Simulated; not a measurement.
# Run report: CH6ClFGe, geometry relaxation (part 1 of 2)

System: CH6ClFGe.
Method: RKS PBE0-D4/def2-TZVP.

The geometry is a transition state displaced along its imaginary mode. The reaction was set up to form Ge1–F7 and Cl2–H6 and to break Ge1–Cl2 and H6–F7 (atoms counted from 1 in the order of the input); sticks are drawn by distance alone. Figures and captions count atoms from 1; the log counts them from 0 in places.

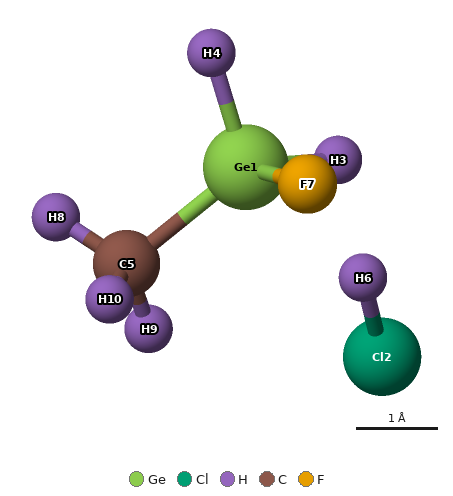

The input geometry (ball-and-stick view, seen at a tilt; atoms are numbered from 1 in the order of the input). Sticks mark near contacts. Bond lengths as drawn: Cl–H 1.44 Å, C–Ge 1.92 Å, C–H 1.10 to 1.12 Å, F–Ge 1.77 Å and Ge–H 1.55 to 1.62 Å.

The input
```yaml
crystal:
  periodic: [false, false, false]
  atoms:
    - {symbol: Ge, position_ang: [-0.702128, 0.365328, -0.240136]}
    - {symbol: Cl, position_ang: [1.161347, -1.244650, -1.778689]}
    - {symbol: H, position_ang: [-1.564736, -0.624617, -1.180930]}
    - {symbol: H, position_ang: [-1.458309, 1.699018, 0.005447]}
    - {symbol: C, position_ang: [0.127068, -0.339294, 1.340748]}
    - {symbol: H, position_ang: [1.079009, 0.188919, -1.780801]}
    - {symbol: F, position_ang: [0.435366, 1.289005, -1.237719]}
    - {symbol: H, position_ang: [-0.486627, -0.077549, 2.217811]}
    - {symbol: H, position_ang: [0.286509, -1.420728, 1.241661]}
    - {symbol: H, position_ang: [1.122502, 0.164570, 1.412509]}
basis:
  gaussian: {orbitals: def2-TZVP}
hamiltonian: {xc: pbe0, dispersion: d4}
relax: {f_tol: 0.005, max_steps: 200}
```

Machine: 8 threads of Arm Neoverse V1, 23 GiB of memory available, shared host.

Launched with:
```bash
dft run in.yaml --threads 8 --pin off --events-out ev --progress --plain --max-ram 19148MiB
```

What the program printed
```
Functional definition: PBE0
  name "PBE0"
  cite "Adamo & Barone, J. Chem. Phys. 110, 6158 (1999) doi:10.1063/1.478522"
  cite "Perdew, Burke & Ernzerhof, Phys. Rev. Lett. 77, 3865 (1996) doi:10.1103/PhysRevLett.77.3865"
  parent pbe
  parameter a = 0.25
  parameter kappa = 0.804
  parameter beta = 0.06672455060314922
  exchange = (1 - a)*pbe_x(kappa = kappa, mu = beta*pi^2/3) + a*exact_x
  correlation = pbe_c(beta = beta)
1269 factors; their error is unknown
mean field evaluation 1: about -72874.0287 eV, gradient 5.6e1 eV
mean field evaluation 2: about -72870.6951 eV, gradient 6.9e1 eV
mean field evaluation 4: about -72879.7281 eV, gradient 3.8e0 eV
mean field evaluation 8: about -72879.7534 eV, gradient 2.8e-2 eV
mean field evaluation 16: about -72880.0644 eV, gradient 4.9e-5 eV
mean field -72880.06439649 eV, -2678.2929666893 hartree, gradient 4.9e-5 eV, S^2 0.000000; 0 other end points of the search recorded, 0 dependent functions left out
the calculation of the forces begins
reference -72880.06442629 eV, -2678.2929677840 hartree; 35, 35 occupied and 148, 148 virtual orbitals, 1269 factors
relax step   1: F+E_penalty+E_count = -72880.22950016 eV  Δ(F+E_penalty+E_count) = +0.000e0 eV  max|allowed force component| = 2.260e0 eV/Å  Δτ_max = 0.0000 Å  (27 SCF iters, accepted)
these checks for a lower state are left out or cut short: starts, cluster_reference, orbital_swaps, neighbouring_geometries, increment
1269 factors; their error is unknown
mean field -72880.46866684 eV, -2678.3078233504 hartree, gradient 1.3e-5 eV, S^2 0.000000; 0 other end points of the search recorded, 0 dependent functions left out
[... from here on the field's lines of each further geometry are left out, up to the last ...]
relax step   2: F+E_penalty+E_count = -72880.63021893 eV  Δ(F+E_penalty+E_count) = -4.007e-1 eV  max|allowed force component| = 1.513e0 eV/Å  Δτ_max = 0.1952 Å  (30 SCF iters, accepted)
relax step   3: F+E_penalty+E_count = -72880.76960975 eV  Δ(F+E_penalty+E_count) = -1.394e-1 eV  max|allowed force component| = 1.126e0 eV/Å  Δτ_max = 0.1899 Å  (29 SCF iters, accepted)
relax step   4: F+E_penalty+E_count = -72880.87726683 eV  Δ(F+E_penalty+E_count) = -1.077e-1 eV  max|allowed force component| = 5.908e-1 eV/Å  Δτ_max = 0.1839 Å  (29 SCF iters, accepted)
relax step   5: F+E_penalty+E_count = -72880.92272813 eV  Δ(F+E_penalty+E_count) = -4.546e-2 eV  max|allowed force component| = 3.698e-1 eV/Å  Δτ_max = 0.1568 Å  (29 SCF iters, accepted)
relax step   6: F+E_penalty+E_count = -72880.89610752 eV  Δ(F+E_penalty+E_count) = +2.662e-2 eV  max|allowed force component| = 3.171e-1 eV/Å  Δτ_max = 0.0797 Å  (30 SCF iters, rejected (line search))
relax step   7: F+E_penalty+E_count = -72880.92957512 eV  Δ(F+E_penalty+E_count) = -6.847e-3 eV  max|allowed force component| = 2.660e-1 eV/Å  Δτ_max = 0.0388 Å  (31 SCF iters, accepted)
relax step   8: F+E_penalty+E_count = -72880.93416822 eV  Δ(F+E_penalty+E_count) = -4.593e-3 eV  max|allowed force component| = 1.106e-1 eV/Å  Δτ_max = 0.0917 Å  (29 SCF iters, accepted)
relax step   9: F+E_penalty+E_count = -72880.93382714 eV  Δ(F+E_penalty+E_count) = +3.411e-4 eV  max|allowed force component| = 3.941e-1 eV/Å  Δτ_max = 0.1315 Å  (29 SCF iters, rejected (line search))
relax step  10: F+E_penalty+E_count = -72880.94156424 eV  Δ(F+E_penalty+E_count) = -7.396e-3 eV  max|allowed force component| = 5.277e-2 eV/Å  Δτ_max = 0.0643 Å  (30 SCF iters, accepted)
relax step  11: F+E_penalty+E_count = -72880.94418863 eV  Δ(F+E_penalty+E_count) = -2.624e-3 eV  max|allowed force component| = 8.174e-2 eV/Å  Δτ_max = 0.0747 Å  (30 SCF iters, accepted)
relax step  12: F+E_penalty+E_count = -72880.94534386 eV  Δ(F+E_penalty+E_count) = -1.155e-3 eV  max|allowed force component| = 4.820e-2 eV/Å  Δτ_max = 0.0566 Å  (30 SCF iters, accepted)
relax step  13: F+E_penalty+E_count = -72880.94570154 eV  Δ(F+E_penalty+E_count) = -3.577e-4 eV  max|allowed force component| = 3.488e-2 eV/Å  Δτ_max = 0.0316 Å  (31 SCF iters, accepted)
relax step  14: F+E_penalty+E_count = -72880.94597994 eV  Δ(F+E_penalty+E_count) = -2.784e-4 eV  max|allowed force component| = 1.973e-2 eV/Å  Δτ_max = 0.0366 Å  (30 SCF iters, accepted)
relax step  15: F+E_penalty+E_count = -72880.94615438 eV  Δ(F+E_penalty+E_count) = -1.744e-4 eV  max|allowed force component| = 1.579e-2 eV/Å  Δτ_max = 0.0230 Å  (31 SCF iters, accepted)
relax step  16: F+E_penalty+E_count = -72880.94629765 eV  Δ(F+E_penalty+E_count) = -1.433e-4 eV  max|allowed force component| = 1.825e-2 eV/Å  Δτ_max = 0.0292 Å  (31 SCF iters, accepted)
relax step  17: F+E_penalty+E_count = -72880.94619942 eV  Δ(F+E_penalty+E_count) = +9.823e-5 eV  max|allowed force component| = 8.978e-2 eV/Å  Δτ_max = 0.1228 Å  (29 SCF iters, rejected (line search))
relax step  18: F+E_penalty+E_count = -72880.94650348 eV  Δ(F+E_penalty+E_count) = -2.058e-4 eV  max|allowed force component| = 2.379e-2 eV/Å  Δτ_max = 0.0601 Å  (30 SCF iters, accepted)
relax step  19: F+E_penalty+E_count = -72880.94654987 eV  Δ(F+E_penalty+E_count) = -4.639e-5 eV  max|allowed force component| = 2.876e-2 eV/Å  Δτ_max = 0.0286 Å  (31 SCF iters, accepted)
relax step  20: F+E_penalty+E_count = -72880.94660628 eV  Δ(F+E_penalty+E_count) = -5.641e-5 eV  max|allowed force component| = 1.980e-2 eV/Å  Δτ_max = 0.0148 Å  (32 SCF iters, accepted)
relax step  21: F+E_penalty+E_count = -72880.94664095 eV  Δ(F+E_penalty+E_count) = -3.466e-5 eV  max|allowed force component| = 1.612e-2 eV/Å  Δτ_max = 0.0386 Å  (30 SCF iters, accepted)
relax step  22: F+E_penalty+E_count = -72880.94669246 eV  Δ(F+E_penalty+E_count) = -5.151e-5 eV  max|allowed force component| = 2.296e-2 eV/Å  Δτ_max = 0.0164 Å  (31 SCF iters, accepted)
relax step  23: F+E_penalty+E_count = -72880.94671152 eV  Δ(F+E_penalty+E_count) = -1.906e-5 eV  max|allowed force component| = 7.041e-3 eV/Å  Δτ_max = 0.0031 Å  (24 SCF iters, accepted)
relax step  24: F+E_penalty+E_count = -72880.94671809 eV  Δ(F+E_penalty+E_count) = -6.565e-6 eV  max|allowed force component| = 5.217e-3 eV/Å  Δτ_max = 0.0073 Å  (32 SCF iters, accepted)
relax step  25: F+E_penalty+E_count = -72880.94672131 eV  Δ(F+E_penalty+E_count) = -3.227e-6 eV  max|allowed force component| = 3.694e-3 eV/Å  Δτ_max = 0.0087 Å  (32 SCF iters, accepted)
the calculation of the forces begins
reference -72880.80283841 eV, -2678.3201039289 hartree; 35, 35 occupied and 148, 148 virtual orbitals, 1269 factors
relax step  26: F+E_penalty+E_count = -72880.94672298 eV  Δ(F+E_penalty+E_count) = -1.662e-6 eV  max|allowed force component| = 2.020e-3 eV/Å  Δτ_max = 0.0077 Å  (32 SCF iters, accepted)
1269 factors; their error is unknown
mean field evaluation 192: about -72880.4932 eV, gradient 2.5e-1 eV
```

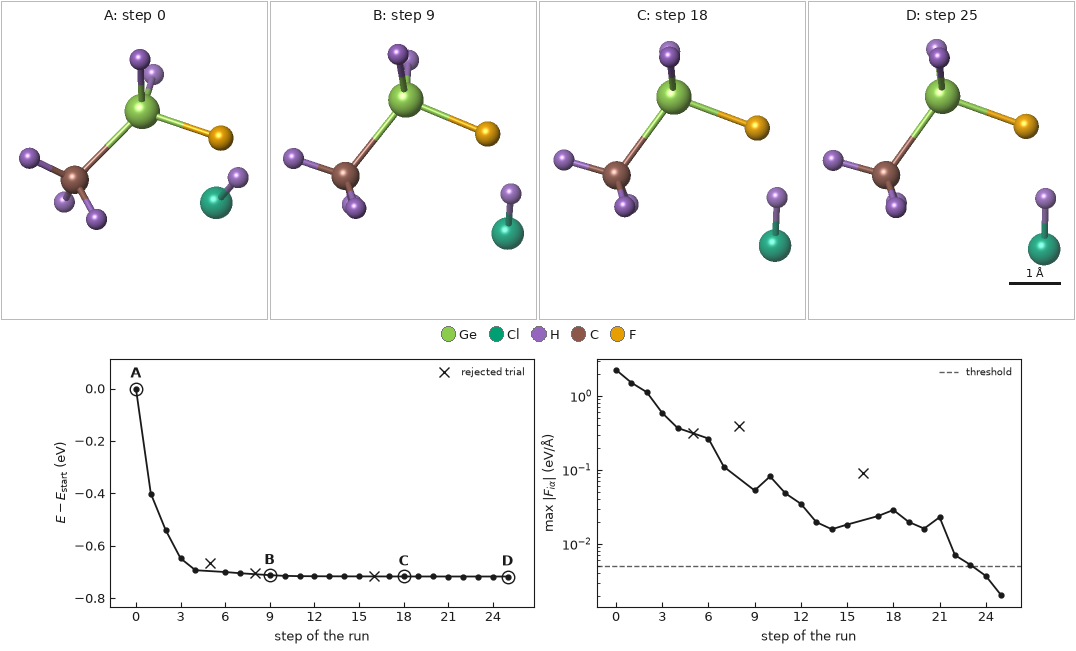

Frames of the relaxation (ball-and-stick view, seen at a tilt) above the curves, on which the letters mark them (the first geometry is step 0 here and step 1 in the log).

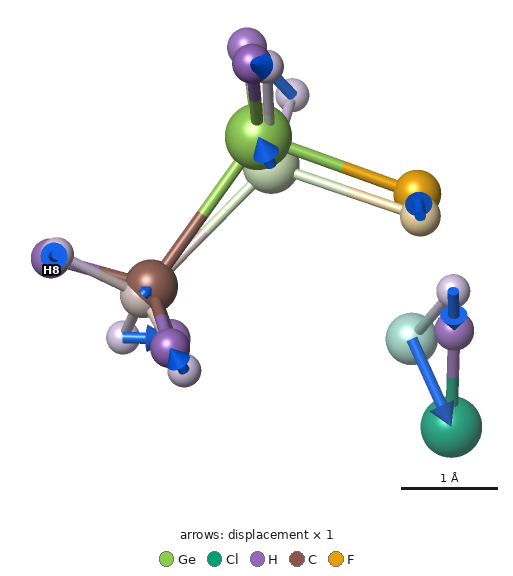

Start (faint) and end (solid) with the displacements as blue arrows, at true length (ball-and-stick view, seen at a tilt). The two geometries are laid on each other by the best rigid fit. Cl2 moves most after the best rigid fit: 1.01 Å. By element the largest moves are Cl 1.01 Å, H 0.82 Å, F 0.53 Å, Ge 0.41 Å, C 0.13 Å. Distances before and after: Cl2–H6 1.436 → 1.295 Å, Ge1–H3 1.615 → 1.535 Å, C5–H10 1.118 → 1.090 Å, Ge1–H4 1.553 → 1.535 Å. Among the angles that change: H4–Ge1–F7 87.4° → 104.0°, C5–Ge1–F7 112.2° → 105.7°, H3–Ge1–F7 109.5° → 104.4°. After 25 geometry steps the energy has fallen by 0.717 eV. Largest force component: 2.3 eV/Å at the start, 0.002 eV/Å at the end. The line search rejected the trial steps at points 5, 8, 16 (counted from 0) and went back. (Atoms are counted from 1 in the order of the input.)

```
mean field -72880.80280684 eV, -2678.3201027690 hartree, gradient 1.6e-5 eV, S^2 0.000000; 1 other end points of the search recorded, 0 dependent functions left out
the calculation of the forces begins
reference -72880.80283841 eV, -2678.3201039289 hartree; 35, 35 occupied and 148, 148 virtual orbitals, 1269 factors
Total energy: -72880.94675454 eV, -2678.3253927494 hartree
Atom 0 at    -0.976531     0.633045    -0.094754 Å, force     0.001483     0.000425    -0.001653 eV/Å
Atom 1 at     2.127953    -1.393500    -1.932024 Å, force    -0.000689     0.000846     0.000041 eV/Å
Atom 2 at    -2.111908    -0.209189    -0.692424 Å, force    -0.000167     0.000171     0.000057 eV/Å
Atom 3 at    -1.444839     2.038233     0.308219 Å, force    -0.000043    -0.000028    -0.000162 eV/Å
Atom 4 at     0.077923    -0.278811     1.242530 Å, force    -0.000153     0.000714    -0.000661 eV/Å
Atom 5 at     1.365783    -0.348427    -1.877151 Å, force     0.001311    -0.001298    -0.000183 eV/Å
Atom 6 at     0.119439     0.920774    -1.454593 Å, force    -0.002020    -0.000011     0.001722 eV/Å
Atom 7 at    -0.541103    -0.510782     2.111274 Å, force    -0.000383    -0.000546     0.000629 eV/Å
Atom 8 at     0.476400    -1.206038     0.830078 Å, force     0.000220    -0.000617    -0.000173 eV/Å
Atom 9 at     0.906883     0.354696     1.558746 Å, force     0.000442     0.000344     0.000382 eV/Å
Dipole moment:    -0.474514     0.143407     0.571918 e Å
```

Trajectory as extended XYZ (Å, eV, eV/Å), 26 frames, from step=1 to step=26
```
10
Properties=species:S:1:pos:R:3:forces:R:3 step=1 energy=-72880.22950
Ge   -0.7021    0.3653   -0.2401   -2.2601  -0.2290  -0.1460
Cl    1.1613   -1.2447   -1.7787    0.4766   0.9791  -0.3332
H    -1.5647   -0.6246   -1.1809    0.6660   0.8378   0.7843
H    -1.4583    1.6990    0.0054   -0.2735  -0.3338   0.3022
C     0.1271   -0.3393    1.3407    0.8070   0.1465   0.1131
H     1.0790    0.1889   -1.7808    0.1396  -1.6317  -0.0252
F     0.4354    1.2890   -1.2377    0.9640   0.4959  -0.7046
H    -0.4866   -0.0775    2.2178    0.2732  -0.1863  -0.2814
H     0.2865   -1.4207    1.2417   -0.0831   0.3285   0.1719
H     1.1225    0.1646    1.4125   -0.7097  -0.4069   0.1188
10
Properties=species:S:1:pos:R:3:forces:R:3 step=2 energy=-72880.63022
Ge   -0.7820    0.4448   -0.2203   -0.2660   0.2101   0.1872
Cl    1.3297   -1.2971   -1.8623    0.1307   0.8184  -0.1783
H    -1.5709   -0.5258   -1.1027    0.0674   0.0681  -0.0413
H    -1.5971    1.7139    0.1038    0.0478  -0.1061   0.0331
C     0.1169   -0.3175    1.3149    0.3086   0.2004   0.0444
H     1.1234    0.0891   -1.7983    0.2675  -1.5134  -0.0687
F     0.4727    1.2170   -1.2719   -0.2531   0.4047   0.1425
H    -0.4699   -0.0996    2.2126    0.0630  -0.0851  -0.0681
H     0.2774   -1.3913    1.2078   -0.0961   0.1038  -0.0407
H     1.0998    0.1665    1.4162   -0.2698  -0.1008  -0.0101
10
Properties=species:S:1:pos:R:3:forces:R:3 step=3 energy=-72880.76961
Ge   -0.8394    0.4962   -0.1804    0.5370   0.2981  -0.0233
Cl    1.4732   -1.3469   -1.9762   -0.0529   0.6451   0.0101
H    -1.5904   -0.4649   -1.0792   -0.1635  -0.1469  -0.1358
H    -1.6398    1.7575    0.1665    0.0196   0.0185  -0.0202
C     0.1076   -0.2871    1.3172   -0.0837   0.0189   0.0579
H     1.1449   -0.0307   -1.7923    0.3278  -1.1261  -0.1950
F     0.4584    1.1575   -1.2760   -0.5836   0.2544   0.4529
H    -0.4781   -0.1588    2.2333    0.0536  -0.0530  -0.1000
H     0.3000   -1.3459    1.1422   -0.0308   0.0532  -0.0171
H     1.0635    0.2231    1.4448   -0.0234   0.0378  -0.0296
10
Properties=species:S:1:pos:R:3:forces:R:3 step=4 energy=-72880.87727
Ge   -0.8751    0.5445   -0.1415    0.5900   0.2007  -0.3423
Cl    1.6198   -1.3939   -2.0769   -0.0191   0.1051   0.0162
H    -1.6579   -0.4130   -1.0332   -0.1233  -0.0767  -0.0213
H    -1.6566    1.8138    0.2125    0.0192   0.0389  -0.0047
C     0.0942   -0.2657    1.3229   -0.1159  -0.1151   0.1035
H     1.1917   -0.1740   -1.8239    0.1713  -0.3025  -0.1198
F     0.4243    1.1332   -1.2632   -0.5908   0.0136   0.4941
H    -0.5026   -0.2411    2.2432    0.1077  -0.0210  -0.1746
H     0.3475   -1.3011    1.0765   -0.0187   0.1566   0.0351
H     1.0149    0.2974    1.4836   -0.0203   0.0005   0.0137
10
Properties=species:S:1:pos:R:3:forces:R:3 step=5 energy=-72880.92273
Ge   -0.9020    0.5703   -0.1230    0.3698   0.1273  -0.1688
Cl    1.7084   -1.4666   -2.1116   -0.0705   0.2633   0.0415
H    -1.7272   -0.3839   -0.9855   -0.0885  -0.0496  -0.0167
H    -1.6644    1.8422    0.2621   -0.0260   0.0330   0.0108
C     0.0824   -0.2563    1.3219   -0.0756  -0.0454   0.0400
H     1.3059   -0.2409   -1.9080    0.0745  -0.2641  -0.0382
F     0.3620    1.1577   -1.2416   -0.2237  -0.0943   0.1675
H    -0.5174   -0.2780    2.2365    0.0557  -0.0300  -0.0871
H     0.3672   -1.2723    1.0434   -0.0014   0.0537   0.0361
H     0.9851    0.3279    1.5057   -0.0143   0.0062   0.0149
10
Properties=species:S:1:pos:R:3:forces:R:3 step=6 energy=-72880.89611 accepted=F
Ge   -0.8699    0.5884   -0.1307   -0.2519  -0.2119  -0.1174
Cl    1.7224   -1.4682   -2.0814   -0.0065   0.0694   0.0073
H    -1.7475   -0.3603   -0.9410   -0.1081  -0.0431  -0.1803
H    -1.6312    1.8522    0.2811    0.0630   0.0869   0.0224
C     0.0644   -0.2844    1.3127    0.1705   0.2593   0.0099
H     1.3068   -0.2495   -1.9169    0.0293  -0.0862  -0.0221
F     0.3493    1.1653   -1.2887   -0.0803  -0.0827   0.2149
H    -0.5346   -0.3269    2.2248   -0.0144   0.0783  -0.0906
H     0.4187   -1.2822    1.0646   -0.0377  -0.0014  -0.1611
H     0.9217    0.3655    1.4755    0.2362  -0.0686   0.3171
```

The PBE0-D4/def2-TZVP run behind this (10 atoms in its input) needed 45 s (wall time) on 8 threads of Arm Neoverse V1. The machine was shared with other jobs. The program was a development build.
